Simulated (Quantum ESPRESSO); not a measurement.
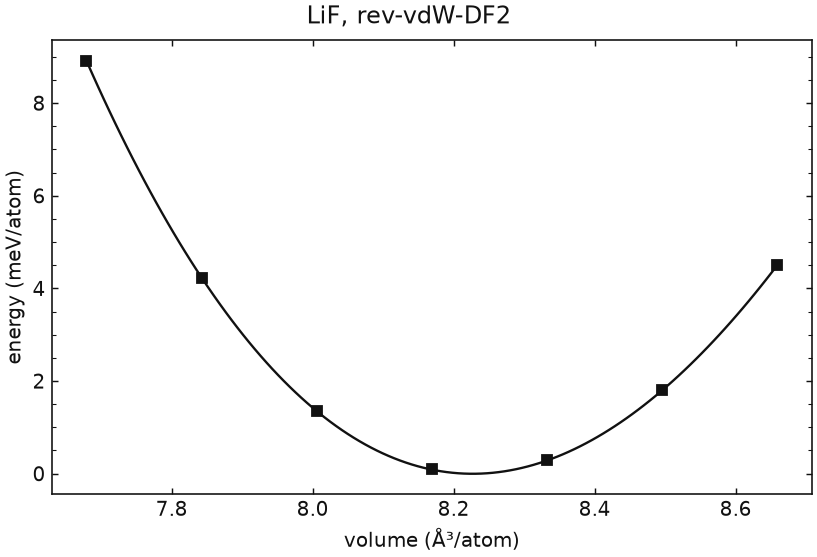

The plot gives the computed energy against volume for LiF, space group Fm-3m (No. 225).

Structure:
```
CELL_PARAMETERS angstrom
0.00000 2.01400 2.01400
2.01400 0.00000 2.01400
2.01400 2.01400 0.00000
ATOMIC_POSITIONS crystal
F 0.50000 0.50000 0.50000
Li 0.00000 0.00000 0.00000
```

Computed with Quantum ESPRESSO 7.5: plane-wave DFT, no spin polarisation; energies at scaled volumes of the given cell, shape and fractions fixed, counted from the fit's minimum, third-order Birch-Murnaghan fit. Level: rev-vdW-DF2.

| setting | value |
| --- | --- |
| k mesh | 11×11×11 |
| occupations | Fermi–Dirac |
| smearing width | 0.05 eV |
| potentials | PseudoDojo 0.4.1 SR PBE standard |
| wave cutoff | 1143 eV |
| density cutoff | 4572 eV |

From this curve and the settings, what does the calculation give for the pressure at the same points?

The pressure falls from 5.51 GPa at volume 7.6790 Å³/atom to −3.21 GPa at 8.6593 Å³/atom, and changes sign near 8.23 Å³/atom.

```csv
volume (Å³/atom),pressure (GPa)
7.6790,5.51
7.8424,3.66
8.0058,1.99
8.1692,0.48
8.3326,-0.88
8.4959,-2.11
8.6593,-3.21
```

Limits of the calculation: potentials made for another functional.

Wall-clock times with 2 atoms in the input: rev-vdW-DF2 single point (6 runs), 59 to 64 s each; rev-vdW-DF2 equation of state, 7 min. They ran on one thread of Arm Neoverse V2. Launch command: `OMP_NUM_THREADS=1 pw.x -in pw.in > pw.out`. Each time covers all that its run computed. The hosts were shared with other jobs.
